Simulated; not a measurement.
# FePt (P4/mmm): energies of spin spirals

Aim: the energy of flat spin spirals in FePt (P4/mmm) at several wave vectors, without spin–orbit coupling.

Method: DFT LDA, scalar-relativistic, plane waves, PAW.

1 further run of the same task is left out (set aside as unsound or not needed). Runs told in other sessions of the task aren't counted.

## (1) The starting structure

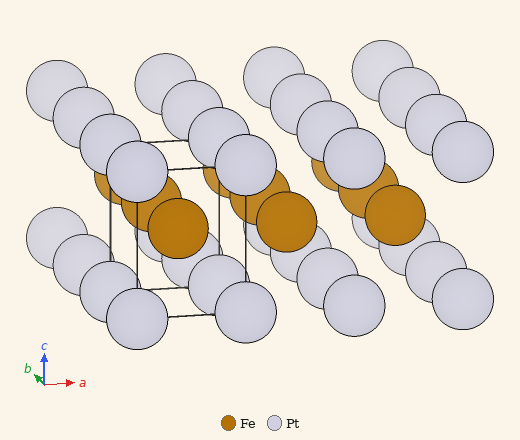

Start, viewed slightly off an axis; iron orange, platinum light grey. 3×3×1 cells are drawn. Atoms on the faces are drawn again on the opposite ones.

Structure file:

```
CELL_PARAMETERS angstrom
2.72165 0.00000 0.00000
0.00000 2.72165 0.00000
0.00000 0.00000 3.70000
ATOMIC_POSITIONS crystal
Fe 0.50000 0.50000 0.50000
Pt 0.00000 0.00000 0.00000
```

The cell is the deposited one, not relaxed. An earlier run on this cell at LDA gave -11.33 GPa at 13.704 Å³/atom (12×12×10 mesh), metallic, spin moments in the atoms' spheres Fe 2.86; Pt 0.39 μB. The cell is stretched at this level.

## (2) Flat spin spiral, q = 0 Γ

The input, input.yaml:

```yaml
crystal:
  lattice:
    - [2.7216546016, 0.0, 0.0]
    - [0.0, 2.7216546016, 0.0]
    - [0.0, 0.0, 3.7000008167]
  atoms:
    - { symbol: Fe, position: [0.5, 0.5, 0.5], spin: 3.15, spin_axis: [1.0, 0.0, 0.0] }
    - { symbol: Pt, position: [0.0, 0.0, 0.0] }
basis:
  ecutwfc: 420
  ecutrho_ratio: 4
kpoints:
  mp_grid: { grid: [12, 12, 10] }
hamiltonian:
  xc: lda
scf:
  occupations: { method: gaussian, width: 0.05 }
output:
  forces: true
  stress: false
  eigenvalues: true
  populations: true
magnetization:
  noncollinear: true
  spin_orbit: false
  spin_spiral: { q: [0, 0, 0] }
```

Command:

```sh
dft run input.yaml --threads 4 --pin off --max-ram 9216MiB --backend cpu --events-out ev --progress --plain --runs-dir out
```

Standard output (excerpt; [...] marks lines left out):

```text
Warning: RAYON_NUM_THREADS=4 ignored (pool sized by the plan → 4); use --threads N
[...]
Pseudopotentials: kind: paw
Pseudopotential: Fe, paw, valence charge 16, recommended cutoff 420 eV (normal), Fe.paw
Pseudopotential: Pt, paw, valence charge 18, recommended cutoff 420 eV (normal), Pt.paw
Functional definition: SPW92
[...]
Crystal: 2 atoms, lattice volume = 27.407 Å³
Basis set: ecut = 420 eV, 545 PW (Γ)
Bands: 42, of which v1, the nominal top of the filled ones, is band 34 counted from 1 (33 counted from 0)
Symmetry: 16 space group operations
k-points: 168 of 1440
Spin spiral: q = (0, 0, 0) of the reciprocal vectors; moments are told in the frame that turns with it, a site's in that at the site
[...]
Starting moments: Σ|m| = 3.15 μB on 1 of 2 sites
[...]
SCF iter   1: F=—  HF=-16667.581226 eV  |F-HF|=—  |Δ(HF+E_count)|=         —  Δρ=2.70e-1  dr2=3.25e1  dr2_m=2.44e0  ethr=3.10e-3  |M|=1.71e0 ∫|m|=1.79e0 μB  |m|>n=0.0e0 m-floor=0.0e0 τ_xc=3.5e-32  β_m=0.30  ⟨swp⟩=5.5  Hψ=22338  notcnv=0  defer=8
[...]
spin-set hold released at iteration 5 (site moments contracting): the magnetisation degrees of freedom join the quasi-Newton model from the next iteration; the mixer history was flushed
[...]
SCF iter  15: F=-16665.187657 eV  HF=-16665.187657 eV  |F-HF|=1.95e-9  |Δ(HF+E_count)|=   5.42e-9  Δρ=2.88e-6  dr2=2.02e-9  dr2_m=2.38e-10  ethr=6.50e-11  |M|=3.22e0 ∫|m|=3.32e0 μB  |m|>n=0.0e0 m-floor=0.0e0 τ_xc=5.6e-25  ⟨swp⟩=2.0  Hψ=20988  notcnv=0
[...]
SCF converged after 15 iterations
an eigenvalue changed by more than its tolerance at an iteration that met the thresholds in force, so the SCF went on 1 time: the last check found none over its tolerance
Magnetization: |M| = 3.2228 μB,  M = (+3.2228, -0.0000, +0.0000) μB
Absolute magnetization: 3.3224 μB (∫|m|, with the PAW one-centre terms)
  site 0: m = (+2.8593, -0.0000, +0.0000) μB, |m| = 2.8593 μB  (R = 1.10 Å)
  site 1: m = (+0.3872, -0.0000, +0.0000) μB, |m| = 0.3872 μB  (R = 1.10 Å)
Free energy (F): -16665.187657 eV
[...]
E sigma→0 (E₀):  -16665.186332 eV
Entropy (-TS):   -0.002649 eV (-1.325 meV/atom)
Fermi energy:    20.274302 eV
[...]
--- Forces (eV/Å), atoms counted from 1 ---
  atom   1  Fe     0.00000000    -0.00000000     0.00000000
  atom   2  Pt     0.00000000     0.00000000     0.00000000
[...]
--- Band table (eV; the first three rows and the last of 168) ---
[...]
--- Löwdin populations: 2 sites ---
  site symbol       q [e]
     0     Fe     15.6187
     1     Pt     18.0019
  spilling = 0.011159 (of n_electrons = 34.000000)
```

It took 48 s on 4 threads of Arm Neoverse N1, shared host; peak memory 0.63 GiB.

This gives: no gap, spin moments in the atoms' spheres Fe 2.86; Pt 0.39 μB.

## (3) Flat spin spiral, q = 1 X

input.yaml, as its differences from that of step 2:

```diff
@@ -25,2 +25,2 @@
   spin_orbit: false
-  spin_spiral: { q: [0, 0, 0] }
+  spin_spiral: { q: [0.0, 0.5, 0.0] }
```

Command:

```sh
dft run input.yaml --threads 4 --pin off --max-ram 9216MiB --backend cpu --events-out ev --progress --plain --runs-dir out
```

Standard output (excerpt; [...] marks lines left out):

```text
Warning: RAYON_NUM_THREADS=4 ignored (pool sized by the plan → 4); use --threads N
[...]
[... 4 set-up lines as earlier in the session ...]
[...]
Crystal: 2 atoms, lattice volume = 27.407 Å³
Basis set: ecut = 420 eV, 545 PW (Γ)
Bands: 42, of which v1, the nominal top of the filled ones, is band 34 counted from 1 (33 counted from 0)
Symmetry: 4 space group operations
k-points: 294 of 1440
Spin spiral: q = (0, 0.5, 0) of the reciprocal vectors; moments are told in the frame that turns with it, a site's in that at the site
[...]
Starting moments: Σ|m| = 3.15 μB on 1 of 2 sites
[...]
SCF converged after 17 iterations
Magnetization: |M| = 2.5458 μB,  M = (+2.5458, +0.0000, +0.0000) μB
Absolute magnetization: 2.9402 μB (∫|m|, with the PAW one-centre terms)
  site 0: m = (+2.7781, +0.0000, +0.0000) μB, |m| = 2.7781 μB  (R = 1.10 Å)
  site 1: m = (+0.0000, +0.0000, +0.0000) μB, |m| = 0.0000 μB  (R = 1.10 Å)
Free energy (F): -16665.186383 eV
[...]
E sigma→0 (E₀):  -16665.184816 eV
Entropy (-TS):   -0.003132 eV (-1.566 meV/atom)
Fermi energy:    20.480940 eV
[...]
--- Forces (eV/Å), atoms counted from 1 ---
  atom   1  Fe     0.00000000    -0.00000000     0.00000000
  atom   2  Pt     0.00000000    -0.00000000     0.00000000
[...]
--- Band table (eV; the first three rows and the last of 294) ---
[...]
--- Löwdin populations: 2 sites ---
  site symbol       q [e]
     0     Fe     15.6318
     1     Pt     17.9848
  spilling = 0.011276 (of n_electrons = 34.000000)
```

It took 1.7 min on 4 threads of Arm Neoverse N1, shared host; peak memory 0.86 GiB.

Result: a metal on this mesh, spin moments in the atoms' spheres Fe 2.78 μB.

## (4) Flat spin spiral, q = 1 M

input.yaml, as its differences from that of step 3:

```diff
@@ -25,2 +25,2 @@
   spin_orbit: false
-  spin_spiral: { q: [0.0, 0.5, 0.0] }
+  spin_spiral: { q: [0.5, 0.5, 0.0] }
```

Command:

```sh
dft run input.yaml --threads 4 --pin off --max-ram 9216MiB --backend cpu --events-out ev --progress --plain --runs-dir out
```

Standard output (excerpt; [...] marks lines left out):

```text
Warning: RAYON_NUM_THREADS=4 ignored (pool sized by the plan → 4); use --threads N
[...]
[... 4 set-up lines as earlier in the session ...]
[...]
Crystal: 2 atoms, lattice volume = 27.407 Å³
Basis set: ecut = 420 eV, 545 PW (Γ)
Bands: 42, of which v1, the nominal top of the filled ones, is band 34 counted from 1 (33 counted from 0)
[... 1 set-up line as earlier in the session ...]
k-points: 258 of 1440
Spin spiral: q = (0.5, 0.5, 0) of the reciprocal vectors; moments are told in the frame that turns with it, a site's in that at the site
[...]
Starting moments: Σ|m| = 3.15 μB on 1 of 2 sites
[...]
SCF converged after 18 iterations
an eigenvalue changed by more than its tolerance at an iteration that met the thresholds in force, so the SCF went on 1 time: the last check found none over its tolerance
Magnetization: |M| = 2.2422 μB,  M = (+2.2422, -0.0000, +0.0000) μB
Absolute magnetization: 2.6750 μB (∫|m|, with the PAW one-centre terms)
  site 0: m = (+2.5706, -0.0000, +0.0000) μB, |m| = 2.5706 μB  (R = 1.10 Å)
  site 1: m = (-0.0000, +0.0000, +0.0000) μB, |m| = 0.0000 μB  (R = 1.10 Å)
Free energy (F): -16664.921579 eV
[...]
E sigma→0 (E₀):  -16664.918173 eV
Entropy (-TS):   -0.006813 eV (-3.406 meV/atom)
Fermi energy:    20.610932 eV
[...]
--- Forces (eV/Å), atoms counted from 1 ---
  atom   1  Fe    -0.00000000    -0.00000000     0.00000000
  atom   2  Pt    -0.00000000    -0.00000000     0.00000000
[...]
--- Band table (eV; the first three rows and the last of 258) ---
[...]
--- Löwdin populations: 2 sites ---
  site symbol       q [e]
     0     Fe     15.6439
     1     Pt     17.9768
  spilling = 0.011157 (of n_electrons = 34.000000)
```

Run time: 1.7 min. Hardware: 4 threads of Arm Neoverse N1, shared host; peak memory 0.82 GiB.

Result: no gap, spin moments in the atoms' spheres Fe 2.57 μB.

## (5) Flat spin spiral, q = 1 Z

input.yaml, as its differences from that of step 4:

```diff
@@ -25,2 +25,2 @@
   spin_orbit: false
-  spin_spiral: { q: [0.5, 0.5, 0.0] }
+  spin_spiral: { q: [0.0, 0.0, 0.5] }
```

Command:

```sh
dft run input.yaml --threads 4 --pin off --max-ram 9216MiB --backend cpu --events-out ev --progress --plain --runs-dir out
```

Standard output (excerpt; [...] marks lines left out):

```text
Warning: RAYON_NUM_THREADS=4 ignored (pool sized by the plan → 4); use --threads N
[...]
[... 4 set-up lines as earlier in the session ...]
[...]
Crystal: 2 atoms, lattice volume = 27.407 Å³
Basis set: ecut = 420 eV, 545 PW (Γ)
Bands: 42, of which v1, the nominal top of the filled ones, is band 34 counted from 1 (33 counted from 0)
Symmetry: 8 space group operations
k-points: 168 of 1440
Spin spiral: q = (0, 0, 0.5) of the reciprocal vectors; moments are told in the frame that turns with it, a site's in that at the site
[...]
Starting moments: Σ|m| = 3.15 μB on 1 of 2 sites
[...]
SCF converged after 17 iterations
an eigenvalue changed by more than its tolerance at an iteration that met the thresholds in force, so the SCF went on 1 time: the last check found none over its tolerance
Magnetization: |M| = 2.6638 μB,  M = (+2.6638, +0.0000, +0.0000) μB
Absolute magnetization: 2.9921 μB (∫|m|, with the PAW one-centre terms)
  site 0: m = (+2.8249, +0.0000, +0.0000) μB, |m| = 2.8249 μB  (R = 1.10 Å)
  site 1: m = (+0.0000, -0.0000, +0.0000) μB, |m| = 0.0000 μB  (R = 1.10 Å)
Free energy (F): -16665.204371 eV
[...]
E sigma→0 (E₀):  -16665.203143 eV
Entropy (-TS):   -0.002456 eV (-1.228 meV/atom)
Fermi energy:    20.357001 eV
[...]
--- Forces (eV/Å), atoms counted from 1 ---
  atom   1  Fe     0.00000000     0.00000000     0.00000000
  atom   2  Pt    -0.00000000     0.00000000     0.00000000
[...]
--- Band table (eV; the first three rows and the last of 168) ---
[...]
--- Löwdin populations: 2 sites ---
  site symbol       q [e]
     0     Fe     15.6352
     1     Pt     17.9851
  spilling = 0.011168 (of n_electrons = 34.000000)
```

Run time: 58 s. Hardware: 4 threads of Arm Neoverse N1, shared host; peak memory 0.65 GiB.

This gives: no gap, spin moments in the atoms' spheres Fe 2.82 μB.

## (6) Flat spin spiral, q = 0.5 X

input.yaml, as its differences from that of step 5:

```diff
@@ -25,2 +25,2 @@
   spin_orbit: false
-  spin_spiral: { q: [0.0, 0.0, 0.5] }
+  spin_spiral: { q: [0.0, 0.25, 0.0] }
```

Command:

```sh
dft run input.yaml --threads 4 --pin off --max-ram 9216MiB --backend cpu --events-out ev --progress --plain --runs-dir out
```

Standard output (excerpt; [...] marks lines left out):

```text
Warning: RAYON_NUM_THREADS=4 ignored (pool sized by the plan → 4); use --threads N
[...]
[... 4 set-up lines as earlier in the session ...]
[...]
Crystal: 2 atoms, lattice volume = 27.407 Å³
Basis set: ecut = 420 eV, 545 PW (Γ)
Bands: 42, of which v1, the nominal top of the filled ones, is band 34 counted from 1 (33 counted from 0)
[... 1 set-up line as earlier in the session ...]
k-points: 294 of 1440
Spin spiral: q = (0, 0.25, 0) of the reciprocal vectors; moments are told in the frame that turns with it, a site's in that at the site
[...]
Starting moments: Σ|m| = 3.15 μB on 1 of 2 sites
[...]
SCF converged after 14 iterations
Magnetization: |M| = 2.9102 μB,  M = (+2.9102, -0.0000, +0.0000) μB
Absolute magnetization: 3.1178 μB (∫|m|, with the PAW one-centre terms)
  site 0: m = (+2.8068, -0.0000, +0.0000) μB, |m| = 2.8068 μB  (R = 1.10 Å)
  site 1: m = (+0.1949, -0.0000, +0.0000) μB, |m| = 0.1949 μB  (R = 1.10 Å)
Free energy (F): -16665.181122 eV
[...]
E sigma→0 (E₀):  -16665.180022 eV
Entropy (-TS):   -0.002201 eV (-1.100 meV/atom)
Fermi energy:    20.430101 eV
[...]
--- Forces (eV/Å), atoms counted from 1 ---
  atom   1  Fe     0.00000000     0.00000000     0.00000000
  atom   2  Pt     0.00000000    -0.00000000     0.00000000
[...]
--- Band table (eV; the first three rows and the last of 294) ---
[...]
--- Löwdin populations: 2 sites ---
  site symbol       q [e]
     0     Fe     15.6307
     1     Pt     17.9914
  spilling = 0.011114 (of n_electrons = 34.000000)
```

Run time: 84 s. Hardware: 4 threads of Arm Neoverse N1, shared host; peak memory 0.85 GiB.

This gives: metallic, spin moments in the atoms' spheres Fe 2.81; Pt 0.19 μB.

(Part 1 of 2 ends here.)
